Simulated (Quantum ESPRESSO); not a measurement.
## LiBr (Fm-3m): cell and dielectric tensors by ph.x

Aim: the relaxed cell of LiBr (Fm-3m) and its electronic and static dielectric tensors, which screen a charged defect from its periodic copies.

Program: Quantum ESPRESSO 7.5. Level of theory: Quantum ESPRESSO plane-wave DFT, PBEsol, GBRV 1.5 PBEsol potentials. Results are calculated unless marked as measured.

## (1) Starting point

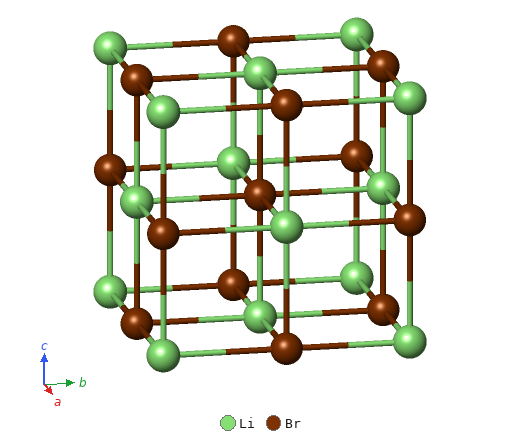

The cell as given, slightly off an axis (lithium green, bromine brown). This picture shows the conventional cell, with its axes. Some periodic images of atoms are drawn too.

## (2) Relaxing cell and atoms

Linear response needs a structure at rest, so cell and atoms are relaxed first, and a last SCF run takes the basis of the final cell.

File pw.in:

```
&CONTROL
  calculation = 'vc-relax'
  prefix = 'pwscf'
  outdir = './tmp'
  pseudo_dir = './pseudo'
  tprnfor = .true.
  tstress = .true.
  disk_io = 'low'
  nstep = 70
  forc_conv_thr = 0.00019
  etot_conv_thr = 0.0001
/
&SYSTEM
  ibrav = 0
  nat = 2
  ntyp = 2
  ecutwfc = 40
  ecutrho = 324
  nbnd = 9
  occupations = 'fixed'
/
&ELECTRONS
  conv_thr = 2d-09
  electron_maxstep = 100
  mixing_beta = 0.5
/
&IONS
  ion_dynamics = 'bfgs'
/
&CELL
  press_conv_thr = 0.3
/
ATOMIC_SPECIES
Li     6.9400 li_pbesol_v1.4.uspp.F.UPF
Br    79.9040 br_pbesol_v1.4.uspp.F.UPF
CELL_PARAMETERS angstrom
   0.0000000000    2.7226906000    2.7226906000
   2.7226906000    0.0000000000    2.7226906000
   2.7226906000    2.7226906000    0.0000000000
ATOMIC_POSITIONS crystal
Li     0.0000000000    0.0000000000    0.0000000000
Br     0.5000000000    0.5000000000    0.5000000000
K_POINTS automatic
8 8 8 0 0 0
```

Started as:

```console
$ OMP_NUM_THREADS=1 mpirun -n 8 pw.x -nk 8 -in pw.in > pw.out
```

The log of the run:

```text
[shortened: banners, details of potentials and solvers, and blank lines are left out]
     Message from routine setup:
     using ibrav=0 with symmetry is DISCOURAGED, use correct ibrav instead
     K-points division:     npool     =       8
     G-vector sticks info
     bravais-lattice index     =            0
     lattice parameter (alat)  =       7.2763  a.u.
     unit-cell volume          =     272.4090 (a.u.)^3
     number of atoms/cell      =            2
     number of atomic types    =            2
     number of electrons       =        10.00
     number of Kohn-Sham states=            9
     kinetic-energy cutoff     =      40.0000  Ry
     charge density cutoff     =     324.0000  Ry
     scf convergence threshold =      2.0E-09
     mixing beta               =       0.5000
     number of iterations used =            8  plain     mixing
     energy convergence thresh.=      1.0E-04
     force convergence thresh. =      1.9E-04
     press convergence thresh. =      3.0E-01
     Exchange-correlation= SLA  PW   PSX  PSC
                           (   1   4  10   8   0   0   0)
     nstep                     =           70
     crystal axes: (cart. coord. in units of alat)
               a(1) = (   0.000000   0.707107   0.707107 )
               a(2) = (   0.707107   0.000000   0.707107 )
               a(3) = (   0.707107   0.707107   0.000000 )
     PseudoPot. # 1 for Li read from file:
     li_pbesol_v1.4.uspp.F.UPF
     Pseudo is Ultrasoft, Zval =  3.0
     PseudoPot. # 2 for Br read from file:
     br_pbesol_v1.4.uspp.F.UPF
     Pseudo is Ultrasoft + core correction, Zval =  7.0
[...]
atomic species   valence    mass     pseudopotential
     Li                3.00     6.94000     Li( 1.00)
     Br                7.00    79.90400     Br( 1.00)
     48 Sym. Ops., with inversion, found
     site n.     atom                  positions (alat units)
         1        Li     tau(   1) = (   0.0000000   0.0000000   0.0000000  )
         2        Br     tau(   2) = (   0.7071068   0.7071068   0.7071068  )
     number of k points=    29
                       cart. coord. in units 2pi/alat
        k(    1) = (   0.0000000   0.0000000   0.0000000), wk =   0.0039062
        k(    2) = (   0.0883883   0.0883883  -0.0883883), wk =   0.0312500
[...]
Dense  grid:    26813 G-vectors     FFT dimensions: (  45,  45,  45)
     Smooth grid:     9377 G-vectors     FFT dimensions: (  30,  30,  30)
     Check: negative core charge=   -0.000002
     starting charge       9.5492, renormalised to      10.0000
     Self-consistent Calculation
     iteration #  1     ecut=    40.00 Ry     beta= 0.50
     total energy              =     -55.11178340 Ry
     estimated scf accuracy    <       0.01865206 Ry
     iteration #  2     ecut=    40.00 Ry     beta= 0.50
[...]
total energy              =     -55.11102555 Ry
     estimated scf accuracy    <          4.8E-09 Ry
     iteration #  8     ecut=    40.00 Ry     beta= 0.50
[...]
k = 0.0000 0.0000 0.0000 (  1211 PWs)   bands (ev):
   -41.4664 -11.3826   2.1838   2.1838   2.1838   7.0820  12.6135  12.6135
[...]
k = 0.0884 0.0884-0.0884 (  1185 PWs)   bands (ev):
   -41.4662 -11.3141   1.5580   2.1381   2.1381   7.6245  11.8668  12.4740
[...]
[... the bands of further k-points are left out ...]
     highest occupied, lowest unoccupied level (ev):     2.1838    7.0820
!    total energy              =     -55.11102556 Ry
     estimated scf accuracy    <          3.9E-10 Ry
[...]
convergence has been achieved in   8 iterations
     Forces acting on atoms (cartesian axes, Ry/au):
     atom    1 type  1   force =     0.00000000   -0.00000000   -0.00000000
     atom    2 type  2   force =    -0.00000000    0.00000000    0.00000000
[...]
number of scf cycles    =   1
     number of bfgs steps    =   0
     enthalpy           new  =     -55.1110255551 Ry
     new trust radius        =       0.0029930522 bohr
[...]
new unit-cell volume =    271.66869 a.u.^3 (    40.25715 Ang^3 )
[...]
CELL_PARAMETERS (angstrom)
  -0.000000000   2.720221880   2.720221880
   2.720221880   0.000000000   2.720221880
[...]
ATOMIC_POSITIONS (crystal)
Li              -0.0000000000       -0.0000000000        0.0000000000
Br               0.5000000000        0.5000000000        0.5000000000
[...]
Self-consistent Calculation
[...]
k = 0.0000 0.0000 0.0000 (  1211 PWs)   bands (ev):
[...]
k = 0.0886 0.0886-0.0886 (  1185 PWs)   bands (ev):
[...]
[... the bands of further k-points are left out ...]
     highest occupied, lowest unoccupied level (ev):     2.2452    7.1740
!    total energy              =     -55.11108107 Ry
[...]
convergence has been achieved in   7 iterations
     Forces acting on atoms (cartesian axes, Ry/au):
[...]
Total force =     0.000000     Total SCF correction =     0.000000
          total   stress  (Ry/bohr**3)                   (kbar)     P=       -3.49
[...]
number of scf cycles    =   3
     number of bfgs steps    =   2
     enthalpy           old  =     -55.1110505491 Ry
     enthalpy           new  =     -55.1110810731 Ry
     CASE: enthalpy          _new < enthalpy          _old
     new trust radius        =       0.0067267305 bohr
[...]
new unit-cell volume =    268.90442 a.u.^3 (    39.84752 Ang^3 )
[...]
CELL_PARAMETERS (angstrom)
[...]
ATOMIC_POSITIONS (crystal)
[...]
Self-consistent Calculation
[...]
k = 0.0000 0.0000 0.0000 (  1211 PWs)   bands (ev):
[...]
k = 0.0890 0.0890-0.0890 (  1185 PWs)   bands (ev):
[...]
[... the bands of further k-points are left out ...]
     highest occupied, lowest unoccupied level (ev):     2.3610    7.3481
!    total energy              =     -55.11112135 Ry
[...]
convergence has been achieved in   8 iterations
     Forces acting on atoms (cartesian axes, Ry/au):
[...]
Total force =     0.000000     Total SCF correction =     0.000000
          total   stress  (Ry/bohr**3)                   (kbar)     P=        0.07
[...]
bfgs converged in   5 scf cycles and   4 bfgs steps
[...]
End of BFGS Geometry Optimization
     Final enthalpy           =     -55.1111213525 Ry
[...]
new unit-cell volume =    267.14587 a.u.^3 (    39.58693 Ang^3 )
[...]
CELL_PARAMETERS (angstrom)
[...]
ATOMIC_POSITIONS (crystal)
[...]
Self-consistent Calculation
[...]
c_bands:  3 eigenvalues not converged
     c_bands:  4 eigenvalues not converged
     c_bands:  5 eigenvalues not converged
     c_bands:  3 eigenvalues not converged
[...]
End of self-consistent calculation
          k = 0.0000 0.0000 0.0000 (  1139 PWs)   bands (ev):
   -41.2641 -11.2765   2.3610   2.3610   2.3610   7.3482  12.8048  12.8048
    12.8048
          k = 0.0890 0.0890-0.0890 (  1149 PWs)   bands (ev):
   -41.2639 -11.2049   1.7181   2.3136   2.3136   7.8928  12.0663  12.6780
    12.6781
     [... the bands of further k-points are left out ...]
     highest occupied, lowest unoccupied level (ev):     2.3610    7.3482
!    total energy              =     -55.11112026 Ry
[...]
The total energy is the sum of the following terms:
     one-electron contribution =      -7.93485333 Ry
     hartree contribution      =       6.37132185 Ry
     xc contribution           =     -23.06013608 Ry
     ewald contribution        =     -30.48745271 Ry
     convergence has been achieved in  10 iterations
     Forces acting on atoms (cartesian axes, Ry/au):
     atom    1 type  1   force =     0.00000000    0.00000000    0.00000000
     atom    2 type  2   force =     0.00000000    0.00000000    0.00000000
     Total force =     0.000000     Total SCF correction =     0.000000
          total   stress  (Ry/bohr**3)                   (kbar)     P=        0.08
   0.00000054  -0.00000000   0.00000000            0.08       -0.00        0.00
  -0.00000000   0.00000054  -0.00000000           -0.00        0.08       -0.00
[...]
JOB DONE.
```

It took 9.8 s on 8 MPI ranks of Arm Neoverse V2, shared host; peak memory 0.58 GiB; 78 s of CPU time.

The volume goes from 40.37 to 39.59 Å³, a change of -1.9 %.

## (3) Response to a field and to displacements

After an SCF run on the relaxed cell, ph.x solves the response to a uniform field (electronic tensor, Born charges) and to each displacement at the zone centre; dynmat.x imposes the sum rule and adds the polar modes' share, which gives the static tensor.

File pw.in:

```
&CONTROL
  calculation = 'scf'
  prefix = 'pwscf'
  outdir = './tmp'
  pseudo_dir = './pseudo'
  tprnfor = .true.
  disk_io = 'low'
/
&SYSTEM
  ibrav = 0
  nat = 2
  ntyp = 2
  ecutwfc = 40
  ecutrho = 324
  nbnd = 9
  occupations = 'fixed'
/
&ELECTRONS
  conv_thr = 2d-09
  electron_maxstep = 100
  mixing_beta = 0.5
/
ATOMIC_SPECIES
Li     6.9400 li_pbesol_v1.4.uspp.F.UPF
Br    79.9040 br_pbesol_v1.4.uspp.F.UPF
CELL_PARAMETERS angstrom
   0.0000000000    2.7051474919    2.7051474919
   2.7051474919    0.0000000000    2.7051474919
   2.7051474919    2.7051474919    0.0000000000
ATOMIC_POSITIONS crystal
Li     0.0000000000    0.0000000000    0.0000000000
Br     0.5000000000    0.5000000000    0.5000000000
K_POINTS automatic
8 8 8 0 0 0
```

File ph.in:

```
dielectric tensors
&INPUTPH
  prefix = 'pwscf'
  outdir = './tmp'
  tr2_ph = 1d-15
  epsil = .true.
  trans = .true.
  fildyn = 'dyn'
  alpha_mix(1) = 0.5
/
0.0 0.0 0.0
```

File dynmat.in:

```
&INPUT
  fildyn = 'dyn'
  asr = 'crystal'
  lperm = .true.
/
```

Started as:

```console
$ OMP_NUM_THREADS=1 mpirun -n 8 pw.x -nk 8 -in pw.in > pw.out
$ OMP_NUM_THREADS=1 mpirun -n 8 ph.x -nk 8 -in ph.in > ph.out
$ OMP_NUM_THREADS=1 dynmat.x -in dynmat.in > dynmat.out
```

The log of the run:

```text
[shortened: banners, details of potentials and solvers, and blank lines are left out]
[banner, memory and clock lines left out]
     ./tmp/pwscf.save/
     IMPORTANT: XC functional enforced from input :
     Exchange-correlation= PBESOL
                           (   1   4  10   8   0   0   0)
     Any further DFT definition will be discarded
     Please, verify this is what you really want
     G-vector sticks info
     Check: negative core charge=   -0.000002
     Number and degeneracy of irreps per q-point
       N         xq(1)         xq(2)         xq(3)   N irreps
       1   0.000000000   0.000000000   0.000000000       2
        3   3
     Calculation of q =    0.0000000   0.0000000   0.0000000
     dielectric tensors
     bravais-lattice index     =            0
     lattice parameter (alat)  =       7.2294  a.u.
     unit-cell volume          =     267.1772 (a.u.)^3
     number of atoms/cell      =            2
     number of atomic types    =            2
     kinetic-energy cut-off    =      40.0000  Ry
     charge density cut-off    =     324.0000  Ry
     convergence threshold     =      1.0E-15
     beta                      =       0.5000
     number of iterations used =            4
     Exchange-correlation= PBESOL
                           (   1   4  10   8   0   0   0)
     crystal axes: (cart. coord. in units of alat)
               a(1) = (  0.0000  0.7071  0.7071 )
               a(2) = (  0.7071  0.0000  0.7071 )
               a(3) = (  0.7071  0.7071  0.0000 )
     Atoms inside the unit cell:
     site n.  atom      mass           positions (alat units)
        1  Li      6.9400   tau(    1) = (    0.00000    0.00000    0.00000  )
        2  Br     79.9040   tau(    2) = (    0.70711    0.70711    0.70711  )
     Computing dynamical matrix for
                    q = (   0.0000000   0.0000000   0.0000000 )
     49 Sym.Ops. (with q -> -q+G )
     G cutoff =  428.9384  (  26301 G-vectors)     FFT grid: ( 45, 45, 45)
     G cutoff =  211.8214  (   9185 G-vectors)  smooth grid: ( 30, 30, 30)
     number of k points=    29
                       cart. coord. in units 2pi/alat
        k(    1) = (   0.0000000   0.0000000   0.0000000), wk =   0.0039062
        k(    2) = (   0.0883883   0.0883883  -0.0883883), wk =   0.0312500
[...]
PseudoPot. # 1 for Li read from file:
     li_pbesol_v1.4.uspp.F.UPF
     Pseudo is Ultrasoft, Zval =  3.0
     PseudoPot. # 2 for Br read from file:
     br_pbesol_v1.4.uspp.F.UPF
     Pseudo is Ultrasoft + core correction, Zval =  7.0
[...]
Mode symmetry, O_h (m-3m)  point group:
     Electric field:
     Dielectric constant
     Born effective charges as d Force / d E
     Atomic displacements:
     There are    2 irreducible representations
     Representation     1      3 modes -  To be done
     Representation     2      3 modes -  To be done
     Alpha used in Ewald sum =   2.8000
     Electric Fields Calculation
      thresh= 1.000E-02 alpha_mix =  0.500 |ddv_scf|^2 =  1.252E-07
      thresh= 3.539E-05 alpha_mix =  0.500 |ddv_scf|^2 =  6.076E-09
      thresh= 7.795E-06 alpha_mix =  0.500 |ddv_scf|^2 =  8.833E-10
      thresh= 2.972E-06 alpha_mix =  0.500 |ddv_scf|^2 =  1.807E-12
      thresh= 1.344E-07 alpha_mix =  0.500 |ddv_scf|^2 =  2.517E-14
      thresh= 1.587E-08 alpha_mix =  0.500 |ddv_scf|^2 =  1.350E-15
      thresh= 3.675E-09 alpha_mix =  0.500 |ddv_scf|^2 =  4.750E-18
     End of electric fields calculation
          Dielectric constant in cartesian axis
          (       3.566841007      -0.000000000      -0.000000000 )
          (      -0.000000000       3.566841007      -0.000000000 )
          (       0.000000000      -0.000000000       3.566841007 )
          Effective charges (d Force / dE) in cartesian axis without acoustic sum rule applied (asr)
           atom    1  Li    Mean Z*:        1.22317
      Ex  (        1.22317       -0.00000       -0.00000 )
      Ey  (       -0.00000        1.22317        0.00000 )
      Ez  (        0.00000        0.00000        1.22317 )
           atom    2  Br    Mean Z*:       -1.22282
      Ex  (       -1.22282        0.00000        0.00000 )
      Ey  (        0.00000       -1.22282       -0.00000 )
      Ez  (       -0.00000        0.00000       -1.22282 )
          Effective charges Sum: Mean:        0.00034
              0.00034        0.00000       -0.00000
              0.00000        0.00034        0.00000
[...]
Effective charges (d Force / dE) in cartesian axis with asr applied:
           atom    1  Li    Mean Z*:        1.22300
      E*x (        1.22300       -0.00000       -0.00000 )
      E*y (       -0.00000        1.22300        0.00000 )
      E*z (        0.00000       -0.00000        1.22300 )
           atom    2  Br    Mean Z*:       -1.22300
      E*x (       -1.22300        0.00000        0.00000 )
      E*y (        0.00000       -1.22300       -0.00000 )
      E*z (       -0.00000        0.00000       -1.22300 )
     Representation #   1 modes #   1   2   3
     Self-consistent Calculation
[...]
Self-consistent Calculation
      thresh= 1.000E-02 alpha_mix =  0.500 |ddv_scf|^2 =  5.541E-08
      thresh= 2.354E-05 alpha_mix =  0.500 |ddv_scf|^2 =  9.196E-09
      thresh= 9.589E-06 alpha_mix =  0.500 |ddv_scf|^2 =  1.593E-10
      thresh= 1.262E-06 alpha_mix =  0.500 |ddv_scf|^2 =  7.757E-12
      thresh= 2.785E-07 alpha_mix =  0.500 |ddv_scf|^2 =  3.468E-14
      thresh= 1.862E-08 alpha_mix =  0.500 |ddv_scf|^2 =  3.357E-15
      thresh= 5.794E-09 alpha_mix =  0.500 |ddv_scf|^2 =  2.443E-17
     End of self-consistent calculation
     Convergence has been achieved
     Number of q in the star =    1
     List of q in the star:
          1   0.000000000   0.000000000   0.000000000
          Dielectric constant in cartesian axis
          (       3.566841007      -0.000000000      -0.000000000 )
          (      -0.000000000       3.566841007      -0.000000000 )
          (       0.000000000      -0.000000000       3.566841007 )
          Effective charges (d Force / dE) in cartesian axis without acoustic sum rule applied (asr)
           atom    1  Li    Mean Z*:        1.22317
      Ex  (        1.22317       -0.00000       -0.00000 )
      Ey  (       -0.00000        1.22317        0.00000 )
      Ez  (        0.00000        0.00000        1.22317 )
           atom    2  Br    Mean Z*:       -1.22282
      Ex  (       -1.22282        0.00000        0.00000 )
      Ey  (        0.00000       -1.22282       -0.00000 )
      Ez  (       -0.00000        0.00000       -1.22282 )
          Effective charges Sum: Mean:        0.00034
              0.00034        0.00000       -0.00000
              0.00000        0.00034        0.00000
[...]
Effective charges (d Force / dE) in cartesian axis with asr applied:
           atom    1  Li    Mean Z*:        1.22300
      E*x (        1.22300       -0.00000       -0.00000 )
      E*y (       -0.00000        1.22300        0.00000 )
      E*z (        0.00000       -0.00000        1.22300 )
           atom    2  Br    Mean Z*:       -1.22300
      E*x (       -1.22300        0.00000        0.00000 )
      E*y (        0.00000       -1.22300       -0.00000 )
      E*z (       -0.00000        0.00000       -1.22300 )
     Diagonalizing the dynamical matrix
     q = (    0.000000000   0.000000000   0.000000000 )
 **************************************************************************
     freq (    1) =      -0.366546 [THz] =     -12.226673 [cm-1]
     freq (    2) =      -0.366546 [THz] =     -12.226673 [cm-1]
     freq (    3) =      -0.366546 [THz] =     -12.226673 [cm-1]
     freq (    4) =       5.266403 [THz] =     175.668279 [cm-1]
     freq (    5) =       5.266403 [THz] =     175.668279 [cm-1]
     freq (    6) =       5.266403 [THz] =     175.668279 [cm-1]
 **************************************************************************
     Mode symmetry, O_h (m-3m)  point group:
     freq (   1-   3) =        -12.2  [cm-1]   --> T_1u G_15  G_4- I
     freq (   4-   6) =        175.7  [cm-1]   --> T_1u G_15  G_4- I
     INITIALIZATION:
     DIELECTRIC CONSTANT AND EFFECTIVE CHARGES:
     DYNAMICAL MATRIX:
      Additional routines
```

Run time: 32 s. Hardware: 8 MPI ranks; peak memory 0.75 GiB; 4.2 min of CPU time.

dynmat.x ends with

```
# mode   [cm-1]    [THz]      IR
    1     -0.00   -0.0000    0.0000
    2      0.00    0.0000    0.0000
    3      0.00    0.0000    0.0000
    4    178.75    5.3589    5.4042
    5    178.75    5.3589    5.4042
    6    178.75    5.3589    5.4042

Electronic dielectric permittivity tensor (relative, adimensional)
         3.566841   -0.000000    0.000000
        -0.000000    3.566841   -0.000000
        -0.000000   -0.000000    3.566841

 ... with zone-center polar mode contributions
        12.677890    0.000000    0.000000
         0.000000   12.677890    0.000000
         0.000000    0.000000   12.677890
```

Electronic dielectric tensor:

```
3.57 0.00 0.00
0.00 3.57 0.00
0.00 0.00 3.57
```

Static dielectric tensor:

```
12.68  0.00  0.00
 0.00 12.68  0.00
 0.00  0.00 12.68
```

Optical modes at the zone centre without the long-range field (cm⁻¹): 179, 179, 179.

## (4) Results

```yaml
electronic_dielectric_constant_mean: 3.57
static_dielectric_constant_mean: 12.68
lowest_optical_mode: 179 cm⁻¹
highest_optical_mode_without_the_long_range_field: 179 cm⁻¹
```

What this shows: The electrons alone screen by 3.57 on average and the ions raise this to 12.68, so the ions give 72 % of the static constant. All optical modes are real, so the cell is stable against zone-centre distortions; other wavevectors weren't tested. Before the sum rule the lowest modes stood at -12 cm⁻¹, a measure of the numerical error of soft modes. A semilocal functional tends to give too large an electronic constant, the mesh wasn't converged for it, and all is harmonic and at 0 K.

[Logs are printed without paths, hosts, clocks, repeated set-up lines and the standing remarks that a program may print on its own settings, such as how far it seeks lower states.]

[Hosts, paths, dates, database ids (printed as entryN), source tags and the programs' standing remarks are cut or masked in the printed files.]
